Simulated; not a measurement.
Single-point calculation, with input and output: Mo$_{5}$S$_{9}$ (part 1 of 2)

- system: Mo$_{5}$S$_{9}$ (slab, 14 atoms in the cell)
- method: DFT PBE, scalar-relativistic, plane waves, PAW, spin-polarised

The structure derives from an entry of the Crystallography Open Database. It belongs to a series of runs on one base structure; here: S vacancy. Figures and captions count atoms from 1; the log counts them from 0 in places.

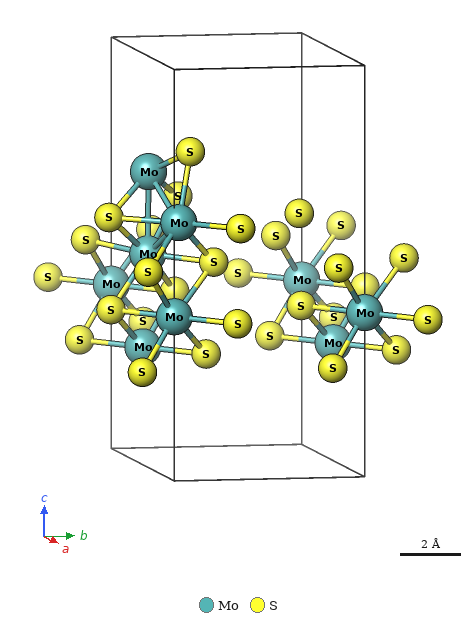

The structure as given in the input (ball-and-stick view of the cell of the calculation, with the vacuum cut short, seen slightly off an axis; bonded neighbours outside the cell are drawn too). An atom can appear more than once, as a periodic image.

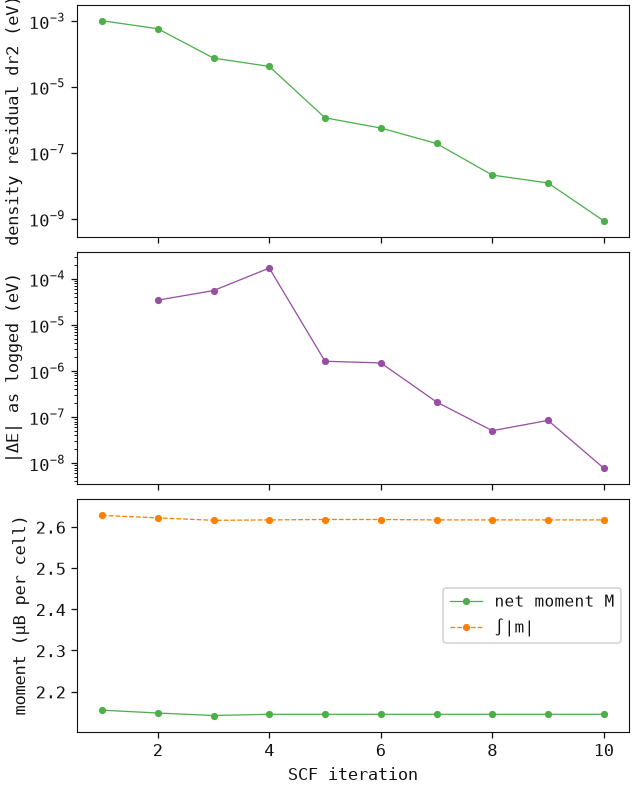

Convergence of the self-consistent field: density residual dr2, size of the energy change and magnetic moment against the SCF iteration. The residual falls at every step. The net moment stays at 2.1 μB per cell.

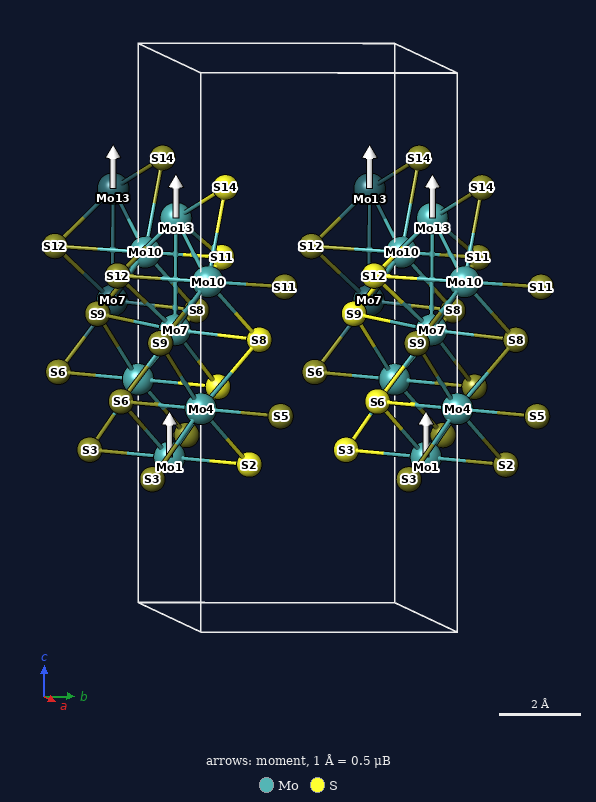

Magnetic moments of the sites as white arrows (ball-and-stick view of the cell of the calculation, with the vacuum cut short, seen slightly off an axis; neighbours outside the cell are drawn fainter; atoms are numbered from 1 in the order of the input); small moments hardly show. The run is collinear, so the axis drawn is arbitrary. Site moments: Mo1 (0.59 μB); Mo13 (0.56 μB); Mo4 (0.06 μB); Mo7 (−0.06 μB). They are counted near the atoms and needn't add up to the moment of the cell.

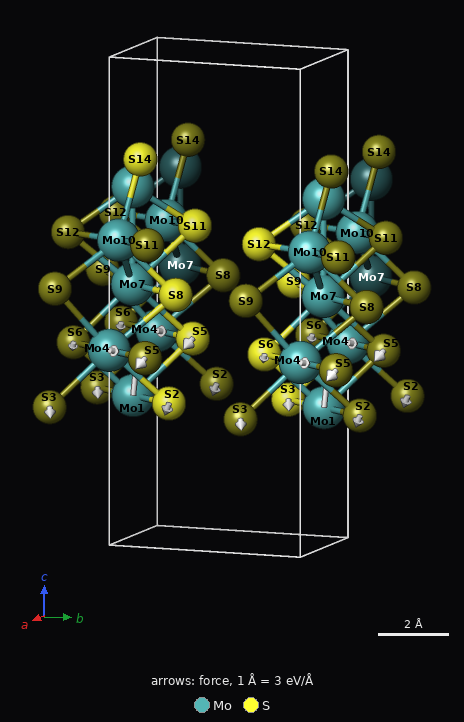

Forces on the atoms as white arrows (ball-and-stick view of the cell of the calculation, with the vacuum cut short, seen slightly off an axis; neighbours outside the cell are drawn fainter; atoms are numbered from 1 in the order of the input); the smallest are left out. The largest act on Mo1 (4.02 eV/Å); S5 (1.57 eV/Å); Mo4 (1.29 eV/Å); S2 (1.28 eV/Å), among others. The geometry is not a stationary point of this energy.

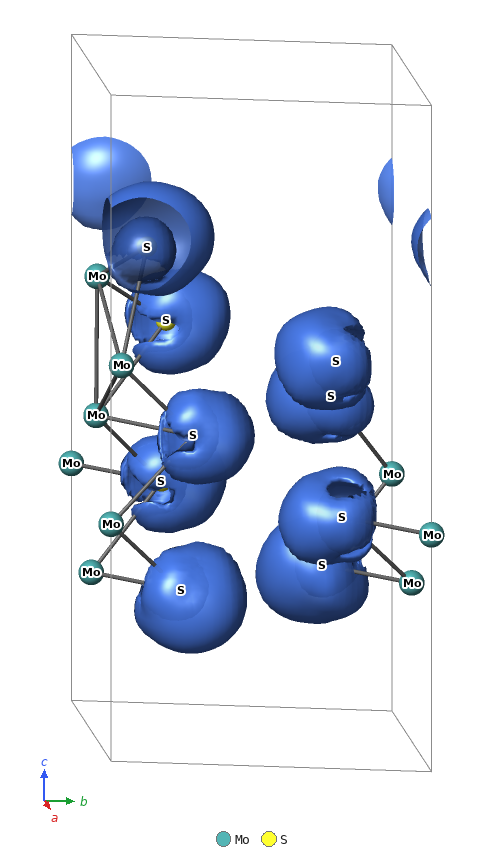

Isosurface of the ELF at 0.8 (blue), seen at an oblique angle. Only the valence region is drawn (cores and ρ < 0.01 e/Å³ removed). Sticks mark near contacts. Along the contacts the grid gives the following. Mo–S (2.27 Å): the ELF is about 0.45 at the midpoint. Mo–Mo (2.61 Å): the ELF is about 0.45 at the midpoint (no localised pair between them). In a PAW calculation such maps are meaningful between the atoms, not at the nuclei.

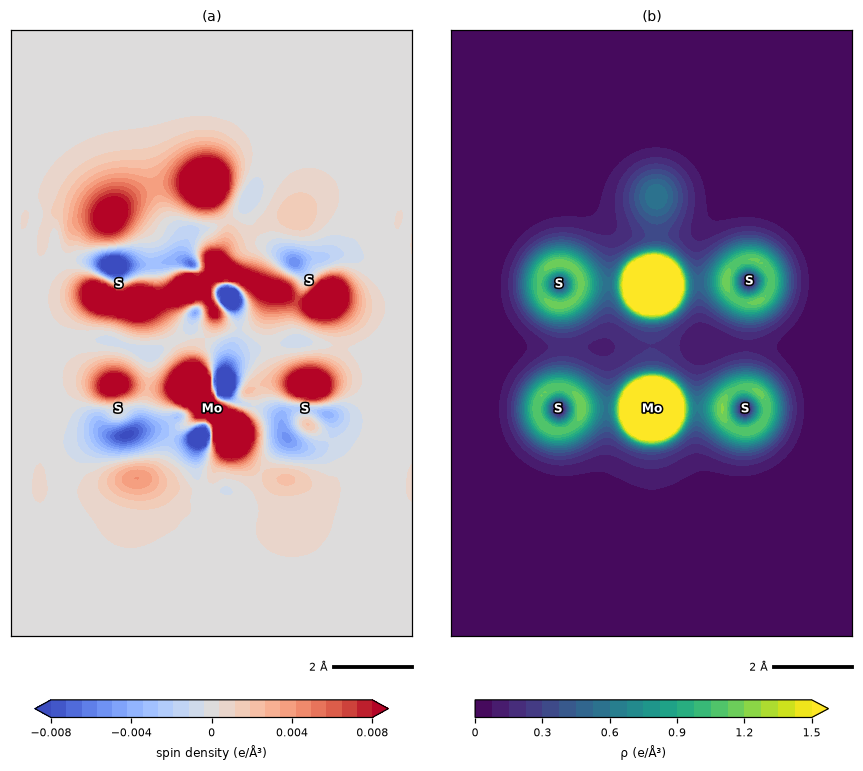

(a) spin density (up minus down); (b) valence pseudo-density on the (11̄0) plane of the calculation cell, a cut from vacuum to vacuum. Atoms in the plane: Mo and S. Mo–S (2.39 Å): ρ is about 0.6 e/Å³ halfway. The density dies away to nearly zero in the vacuum. The cell of the calculation (14 atoms) carries 2.1 μB net.

These pictures come from the run below.

**The input**
```yaml
crystal:
  lattice:
    - [5.49233569, 0.0, 0.0]
    - [1.83077856, 6.115, 0.0]
    - [0.0, 0.0, 24.3420031409]
  atoms:
    - { symbol: Mo, position: [0.5, 0.0, 0.3697312809], spin: 0.65 }
    - { symbol: S, position: [0.75, 0.25, 0.3697312809] }
    - { symbol: S, position: [0.25, 0.75, 0.3697312809] }
    - { symbol: Mo, position: [0.0, 0.0, 0.4348656404] }
    - { symbol: S, position: [0.25, 0.25, 0.4348656404] }
    - { symbol: S, position: [0.75, 0.75, 0.4348656404] }
    - { symbol: Mo, position: [0.5520025548, 0.0085847269, 0.5026725628] }
    - { symbol: S, position: [0.758302748, 0.2869658021, 0.4988384403] }
    - { symbol: S, position: [0.2560013914, 0.7792676441, 0.510370343] }
    - { symbol: Mo, position: [-0.0429173287, 0.0378182374, 0.5647691885] }
    - { symbol: S, position: [0.2583050784, 0.263339628, 0.5688181546] }
    - { symbol: S, position: [0.7814768107, 0.7290289834, 0.5657299937] }
    - { symbol: Mo, position: [0.5547805977, 0.0118314941, 0.6181569974], spin: 0.63 }
    - { symbol: S, position: [0.8654361544, 0.1287535734, 0.659491911] }
basis:
  ecutwfc: 420.0
  fft_grid_basis: typed
kpoints:
  mp_grid: { grid: [11, 10, 1] }
hamiltonian:
  xc: pbe
  pseudopotentials: { kind: paw }
scf:
  occupations: { method: gaussian, width: 0.05 }
output:
  forces: true
  eigenvalues: true
  populations: true
  band_densities:
    - { e_range: [-2.0, -1.0] }
    - { e_range: [-1.0, -0.5] }
    - { e_range: [-0.5, -0.25] }
    - { e_range: [-0.25, 0.0] }
    - { e_range: [0.0, 0.25] }
    - { e_range: [0.25, 0.5] }
    - { e_range: [0.5, 1.0] }
    - { e_range: [1.0, 1.5] }
  band_residual_tolerance: 1.0e-05
  write_potential: true
  elf: true
  write_density: true
  volumetric_format: npy
efield:
  axis: 3
  dipole_correction: true
  ramp_width: 0.04
magnetization:
  spin_polarized: true
checkpoint:
  read: start.run
  write: ck
  compress: false
  write_wavefunctions: false
  write_every: 100000
```

Command:
```bash
dft run input.yaml --threads 4 --pin off --max-ram 8847MiB --backend cpu --events-out ev --progress --plain --runs-dir out
```

**The program's output**
```
Warning: checkpoint.read: spin seed differs: saved 2fb4e105895d…, current 425902f8dd7b…; the loaded state replaces the seed-built initial guess (but the starting_ns of a DFT+U solve that opens without the state's occupation matrices), so the run may converge into the producing seed's basin, or, where the symmetry group that follows from this deck's starting moments and starting_ns does not hold the saved magnetisation, lose that magnetisation at its first build. Where atoms have moved since the state was saved, this difference can also decide whether moments are moved with them. A self-consistent run of this deck without the state starts from its starting moments and, under a DFT+U term, its starting_ns
Engine: dft, x86_64-unknown-linux-gnu
Pseudopotentials: kind: paw
Pseudopotential: Mo, paw, valence charge 14, recommended cutoff 420 eV (normal), Mo.paw
Pseudopotential: S, paw, valence charge 6, recommended cutoff 420 eV (normal), S.paw
Functional definition: PBE
  parameter kappa = 0.804
  parameter beta = 0.06672455060314922
  exchange = pbe_x(kappa = kappa, mu = beta*pi^2/3)
  correlation = pbe_c(beta = beta)
Crystal: 14 atoms, lattice volume = 817.542 Å³
Basis set: ecut = 420 eV, 15943 PW (Γ), exchange–correlation on 80×90×360 points (8 copies of the dense FFT grid, shifted against one another)
Bands: 77, of which v1, the nominal top of the filled ones, is band 62 counted from 1 (61 counted from 0)
Symmetry: 1 space group operations
k-points: 56 of 110 (time reversal used)
Non-local potential: Mo, projectors of the file, l = 0: 3, l = 1: 2, l = 2: 2, l = 3: 1
Non-local potential: S, projectors of the file, l = 0: 2, l = 1: 2, l = 2: 2
PAW form: soft (Blöchl's): semilocal exchange-correlation on the pseudo side does not see the compensation charge
PAW one-centre angular grid: Mo, 590 points (default); XC on 64 Gauss nodes
PAW one-centre angular grid: S, 110 points (default); XC on 64 Gauss nodes
Initial density: read from a saved state, or passed on in memory by an earlier SCF of this step, an earlier step, the calling program or the single point that the run made first
Stability of the state it starts from, as read at its close in the collinear treatment: not read negative (Ritz values of 1 − χ₀K, real part plus size of imaginary part, from 0.73 to 0.93, by its mixing steps under no symmetry); its run was given moments
Starting moments: Σ|m| = 1.28 μB on 2 of 14 sites; this step starts from the density that it was given
Initial wavefunctions: pseudopotential atomic-orbital guess
Functional: x = pbe(κ = 0.804, μ = 0.2195149727645171), c = pbe(β = 0.06672455060314922)
iter 1 solved again at ethr=2.95e-6 eV; its pass at ethr=3.10e-3 eV (dr2=3.65e-3 eV) is discarded
```

Run time: a run of the calculation behind this (14 atoms in its input) took 5.9 min on 4 threads of Intel Xeon Platinum 8488C (Sapphire Rapids), with a peak memory of 4.7 GiB. The host was shared, so the time is rough. The program was a development build.
